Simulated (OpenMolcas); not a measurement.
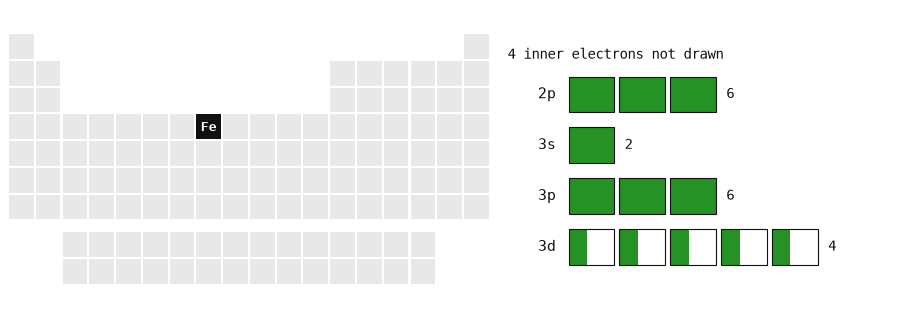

**Figure 1.** Left, the place of iron in the periodic table; right, the outer shells of the leading configuration of the lowest level: a box for each of the 2l + 1 orbitals, shaded by the share of the shell that is filled, with the electron count at the right.

# Multiconfigurational calculation: Fe⁴⁺ (part 1 of 2)

- system: Fe⁴⁺, among 6 point charges of −2.2 e at 1.8 Å, trigonal prism (D3h), axial distortion 1.02, whose field is part of the energies.
- method: state-averaged CASSCF, active space 4 electrons in the shell 3d, basis ANO-RCC-VDZP, DKH2 scalar Hamiltonian, spin-orbit coupling by RASSI with atomic mean-field integrals (OpenMolcas)

**The input**
```
&GATEWAY
Coord
1

Fe 0.0 0.0 0.0
Basis=ANO-RCC-VDZP
Group=NoSym
NoMove
AngMom=0.0 0.0 0.0
AMFI
XField
6 Angstrom 0
1.380534 0.000000 1.155043 -2.200000
-0.690267 1.195578 1.155043 -2.200000
-0.690267 -1.195578 1.155043 -2.200000
1.380534 0.000000 -1.155043 -2.200000
-0.690267 1.195578 -1.155043 -2.200000
-0.690267 -1.195578 -1.155043 -2.200000
&SEWARD
&RASSCF
FileOrb=start.orb
Symmetry=1
Spin=5
nActEl=4 0 0
Inactive=9
Ras2=5
CIRoot=5 5 1
SDav=5
CIMx=300
Iter=120 100
PrWF=0.3
OrbListing=Nothing
MaxOrb=0
>>> COPY $Project.JobIph JOB001
&RASSCF
FileOrb=start.orb
Symmetry=1
Spin=3
nActEl=4 0 0
Inactive=9
Ras2=5
CIRoot=45 45 1
SDav=45
CIMx=300
Iter=120 100
PrWF=0.3
OrbListing=Nothing
MaxOrb=0
>>> COPY $Project.JobIph JOB002
&RASSCF
FileOrb=start.orb
Symmetry=1
Spin=1
nActEl=4 0 0
Inactive=9
Ras2=5
CIRoot=50 50 1
SDav=50
CIMx=300
Iter=120 100
PrWF=0.3
OrbListing=Nothing
MaxOrb=0
>>> COPY $Project.JobIph JOB003
&RASSI
NrOfJobIphs=3 5 45 50
1 2 3 4 5
1 2 3 4 5 6 7 8 9 10 11 12 13 14 15 16 17 18 19 20 21 22 23 24 25 26 27
28 29 30 31 32 33 34 35 36 37 38 39 40 41 42 43 44 45
1 2 3 4 5 6 7 8 9 10 11 12 13 14 15 16 17 18 19 20 21 22 23 24 25 26 27
28 29 30 31 32 33 34 35 36 37 38 39 40 41 42 43 44 45 46 47 48 49 50
IphNames
JOB001
JOB002
JOB003
EJob
SpinOrbit
DIPRint=1.0
SOCoupling=1000.0
Subsets=2
Property=9
'ANGMOM' 1 'ANGMOM' 2 'ANGMOM' 3 'MLTPL  1' 1 'MLTPL  1' 2 'MLTPL  1' 3
'AMFI' 1 'AMFI' 2 'AMFI' 3
SOProperty=3
'ANGMOM' 1 'ANGMOM' 2 'ANGMOM' 3
```

The file start.orb holds starting orbitals from an earlier step. A driver script formed the levels outside the program, from RASSI's spin-orbit matrix and the active-space energies, averaged over the components of each term or state.

Hardware: 1 thread of Arm Neoverse V2, 24 GiB of memory available, shared host.

Run as:
```bash
OMP_NUM_THREADS=1 MOLCAS_MEM=1689 MOLCAS_PROJECT=a pymolcas a.inp > a.log  # once for each step of the input, in one work folder
```

**Log (extracts)**
```
--- SEWARD ---
Basis set label: FE.ANO-RCC...5S4P2D1F.

      Electronic valence basis set:
      ------------------
      Associated Effective Charge  26.000000 au
      Associated Actual Charge     26.000000 au
      Nuclear Model: Point charge

      Shell  nPrim  nBasis  Cartesian Spherical Contaminant
         s      21       5        X
         p      15       4        X
         d      10       2                 X
         f       6       1                 X
                  Relativistic Douglas-Kroll-Hess integrals:
                    - DKH order of Hamiltonian: 2
                    - DKH order of Properties : 0
                  Atomic mean-field integrals
--- RASSCF ---
Wave function specifications:
      -----------------------------

      Number of closed shell electrons          18
      Number of electrons in active shells       4
      Max number of holes in RAS1 space          0
      Max nr of electrons in RAS3 space          0
      Number of inactive orbitals                9
      Number of active orbitals                  5
      Number of secondary orbitals              20
      Spin quantum number                      2.0
      State symmetry                             1
Orbital specifications:
      -----------------------

      Symmetry species                           1
                                                 a
      Frozen orbitals                            0
      Inactive orbitals                          9
      Active orbitals                            5
      RAS1 orbitals                              0
      RAS2 orbitals                              5
      RAS3 orbitals                              0
      Secondary orbitals                        20
      Deleted orbitals                           0
      Number of basis functions                 34
      Number of CSFs                             5
      Number of root(s) required                 5
      Iter CI   SX   CI       RASSCF       Energy    max ROT     max BLB   max BLB  Level Ln srch  Step   QN
          iter iter root      energy       change     param      element    value   shift minimum  type update
 Nr of preliminary CI iterations:   1
      Total energies have been shifted. Add                -1000.00 au
        1   1    8    0  -282.44888299    0.00E+00  -2.37E-01*   9  22 1 -6.68E-01*  0.05   0.00    SX    NO
        2   1    8    0  -283.00901731   -5.60E-01* -2.15E-02    7  20 1  2.34E-01*  0.42   0.00    SX    NO
        3   1    8    0  -283.02567546   -1.67E-02* -1.13E-02    3  20 1  1.72E-02*  0.35   0.00    SX    NO
        4   1    7    0  -283.02644872   -7.73E-04* -1.61E-03    7  20 1  1.15E-02*  0.37   0.00    SX    NO
        5   1    6    0  -283.02649517   -4.64E-05* -5.32E-04    9  22 1 -1.54E-03*  0.36   0.83    QN   YES
        6   1    6    0  -283.02649825   -3.08E-06* -5.26E-05    7  14 1  1.56E-04*  0.36   1.06    QN   YES
        7   1    5    0  -283.02649829   -4.05E-08*  1.82E-05    7  14 1  5.09E-05   0.36   1.19    QN   YES
        8   1    4    0  -283.02649829   -2.36E-09  -3.58E-06    8  10 1 -9.00E-06   0.36   1.13    QN   YES
      Convergence after  8 iterations
        9   1    4    0  -283.02649829   -1.08E-10  -3.58E-06    7  20 1 -1.91E-06   0.36   1.13    QN   YES
      Natural orbitals and occupation numbers for root  1
      sym 1:   1.000000  -0.000000   1.000000   1.000000   1.000000
      Natural orbitals and occupation numbers for root  2
      sym 1:   1.000000   0.000000   1.000000   1.000000   1.000000
      Natural orbitals and occupation numbers for root  3
      sym 1:   1.000000   1.000000  -0.000000   1.000000   1.000000
::    RASSCF root number  1 Total energy:  -1283.03728079
::    RASSCF root number  2 Total energy:  -1283.03728078
::    RASSCF root number  3 Total energy:  -1283.02952138
::    RASSCF root number  4 Total energy:  -1283.01420426
::    RASSCF root number  5 Total energy:  -1283.01420425
--- RASSCF ---
Wave function specifications:
      -----------------------------

      Number of closed shell electrons          18
      Number of electrons in active shells       4
      Max number of holes in RAS1 space          0
      Max nr of electrons in RAS3 space          0
      Number of inactive orbitals                9
      Number of active orbitals                  5
      Number of secondary orbitals              20
      Spin quantum number                      1.0
      State symmetry                             1
Orbital specifications:
      -----------------------

      Symmetry species                           1
                                                 a
      Frozen orbitals                            0
      Inactive orbitals                          9
      Active orbitals                            5
      RAS1 orbitals                              0
      RAS2 orbitals                              5
      RAS3 orbitals                              0
      Secondary orbitals                        20
      Deleted orbitals                           0
      Number of basis functions                 34
      Number of CSFs                            45
      Number of root(s) required                45
      Iter CI   SX   CI       RASSCF       Energy    max ROT     max BLB   max BLB  Level Ln srch  Step   QN
          iter iter root      energy       change     param      element    value   shift minimum  type update
 Nr of preliminary CI iterations:   1
      Total energies have been shifted. Add                -1000.00 au
        1   1    7    0  -282.83948625    0.00E+00  -1.27E-02   10  23 1 -1.71E-02*  0.36   0.00    SX    NO
        2   1    8    0  -282.84046067   -9.74E-04*  1.12E-03    9  22 1 -1.22E-02*  0.34   0.00    SX    NO
        3   1    7    0  -282.84050943   -4.88E-05*  7.08E-04    4  21 1 -1.02E-03*  0.35   0.00    SX    NO
        4   1    6    0  -282.84051225   -2.82E-06*  9.54E-05    9  22 1 -6.77E-04*  0.34   0.00    SX    NO
        5   1    5    0  -282.84051242   -1.74E-07*  3.43E-05    8  21 1  9.39E-05   0.34   0.83    QN   YES
        6   1    4    0  -282.84051243   -1.21E-08*  3.33E-06    9  22 1 -6.28E-06   0.34   1.05    QN   YES
        7   1    3    0  -282.84051243   -1.28E-10   5.09E-07    8  10 1  1.57E-06   0.34   1.14    QN   YES
      Convergence after  7 iterations
        8   1    3    0  -282.84051243   -5.00E-12   5.09E-07    8  10 1  2.86E-07   0.34   1.14    QN   YES
      Natural orbitals and occupation numbers for root  1
      sym 1:   1.001696   0.500000   1.000001   0.500000   0.998302
      Natural orbitals and occupation numbers for root  2
      sym 1:   0.998303   0.500000   1.000001   0.500000   1.001696
      Natural orbitals and occupation numbers for root  3
      sym 1:   0.950900   0.161617   1.774966   0.161618   0.950900
::    RASSCF root number  1 Total energy:  -1282.91698074
::    RASSCF root number  2 Total energy:  -1282.91698074
::    RASSCF root number  3 Total energy:  -1282.91530986
::    RASSCF root number  4 Total energy:  -1282.90914330
::    RASSCF root number  5 Total energy:  -1282.90914329
::    RASSCF root number  6 Total energy:  -1282.90894589
::    RASSCF root number  7 Total energy:  -1282.90894589
::    RASSCF root number  8 Total energy:  -1282.90768429
::    RASSCF root number  9 Total energy:  -1282.90767347
::    RASSCF root number 10 Total energy:  -1282.90383309
::    RASSCF root number 11 Total energy:  -1282.90383309
::    RASSCF root number 12 Total energy:  -1282.89962992
::    RASSCF root number 13 Total energy:  -1282.89962992
::    RASSCF root number 14 Total energy:  -1282.89038476
::    RASSCF root number 15 Total energy:  -1282.89038475
::    RASSCF root number 16 Total energy:  -1282.88893512
::    RASSCF root number 17 Total energy:  -1282.88893512
::    RASSCF root number 18 Total energy:  -1282.88772707
::    RASSCF root number 19 Total energy:  -1282.88530237
::    RASSCF root number 20 Total energy:  -1282.88524374
::    RASSCF root number 21 Total energy:  -1282.88493714
::    RASSCF root number 22 Total energy:  -1282.87302618
::    RASSCF root number 23 Total energy:  -1282.87299342
::    RASSCF root number 24 Total energy:  -1282.87101509
::    RASSCF root number 25 Total energy:  -1282.87025236
::    RASSCF root number 26 Total energy:  -1282.87025236
::    RASSCF root number 27 Total energy:  -1282.86418876
::    RASSCF root number 28 Total energy:  -1282.86418876
::    RASSCF root number 29 Total energy:  -1282.86351989
::    RASSCF root number 30 Total energy:  -1282.86351989
--- RASSCF ---
Wave function specifications:
      -----------------------------

      Number of closed shell electrons          18
      Number of electrons in active shells       4
      Max number of holes in RAS1 space          0
      Max nr of electrons in RAS3 space          0
      Number of inactive orbitals                9
      Number of active orbitals                  5
      Number of secondary orbitals              20
      Spin quantum number                      0.0
      State symmetry                             1
Orbital specifications:
      -----------------------

      Symmetry species                           1
                                                 a
      Frozen orbitals                            0
      Inactive orbitals                          9
      Active orbitals                            5
      RAS1 orbitals                              0
      RAS2 orbitals                              5
      RAS3 orbitals                              0
      Secondary orbitals                        20
      Deleted orbitals                           0
      Number of basis functions                 34
      Number of CSFs                            50
      Number of root(s) required                50
      Iter CI   SX   CI       RASSCF       Energy    max ROT     max BLB   max BLB  Level Ln srch  Step   QN
          iter iter root      energy       change     param      element    value   shift minimum  type update
 Nr of preliminary CI iterations:   1
      Total energies have been shifted. Add                -1000.00 au
        1   1    7    0  -282.74804130    0.00E+00  -6.04E-03   10  23 1 -8.09E-03*  0.34   0.00    SX    NO
        2   1    7    0  -282.74829461   -2.53E-04*  5.84E-04    9  22 1 -6.36E-03*  0.33   0.00    SX    NO
        3   1    7    0  -282.74830780   -1.32E-05*  3.46E-04    3  20 1 -5.32E-04*  0.34   0.00    SX    NO
        4   1    5    0  -282.74830858   -7.82E-07*  4.90E-05    9  22 1 -3.63E-04*  0.33   0.00    SX    NO
        5   1    5    0  -282.74830863   -4.97E-08*  1.72E-05    7  20 1  5.17E-05   0.34   0.82    QN   YES
        6   1    4    0  -282.74830863   -3.52E-09   1.60E-06    9  22 1 -3.66E-06   0.34   1.05    QN   YES
      Convergence after  6 iterations
        7   1    4    0  -282.74830863   -3.46E-11   1.60E-06    9  22 1 -8.34E-07   0.34   1.05    QN   YES
      Natural orbitals and occupation numbers for root  1
      sym 1:   0.999317   1.799015   0.999315   0.100883   0.101470
      Natural orbitals and occupation numbers for root  2
      sym 1:   0.999316   1.799015   0.999316   0.101470   0.100884
      Natural orbitals and occupation numbers for root  3
      sym 1:   0.997888   1.002112   0.999999   0.500001   0.500000
::    RASSCF root number  1 Total energy:  -1282.86061285
::    RASSCF root number  2 Total energy:  -1282.86061285
::    RASSCF root number  3 Total energy:  -1282.85561373
::    RASSCF root number  4 Total energy:  -1282.85561373
::    RASSCF root number  5 Total energy:  -1282.85076087
::    RASSCF root number  6 Total energy:  -1282.85070354
::    RASSCF root number  7 Total energy:  -1282.85010495
::    RASSCF root number  8 Total energy:  -1282.84696573
::    RASSCF root number  9 Total energy:  -1282.84696568
::    RASSCF root number 10 Total energy:  -1282.84294589
::    RASSCF root number 11 Total energy:  -1282.84294588
::    RASSCF root number 12 Total energy:  -1282.84265261
::    RASSCF root number 13 Total energy:  -1282.84265261
::    RASSCF root number 14 Total energy:  -1282.83555665
::    RASSCF root number 15 Total energy:  -1282.83555664
::    RASSCF root number 16 Total energy:  -1282.83301924
::    RASSCF root number 17 Total energy:  -1282.82968935
::    RASSCF root number 18 Total energy:  -1282.82968935
::    RASSCF root number 19 Total energy:  -1282.82938964
::    RASSCF root number 20 Total energy:  -1282.82938964
::    RASSCF root number 21 Total energy:  -1282.82263489
::    RASSCF root number 22 Total energy:  -1282.82256586
::    RASSCF root number 23 Total energy:  -1282.80381816
::    RASSCF root number 24 Total energy:  -1282.79801088
::    RASSCF root number 25 Total energy:  -1282.79801088
::    RASSCF root number 26 Total energy:  -1282.78968597
::    RASSCF root number 27 Total energy:  -1282.78968596
::    RASSCF root number 28 Total energy:  -1282.76820222
::    RASSCF root number 29 Total energy:  -1282.76134655
::    RASSCF root number 30 Total energy:  -1282.76130516
```

(Continued in part 2.) Outcome of the run: converged.

The OpenMolcas run behind this needed 20 s on one thread of Arm Neoverse V2. The machine was shared with other jobs, which can slow a run.
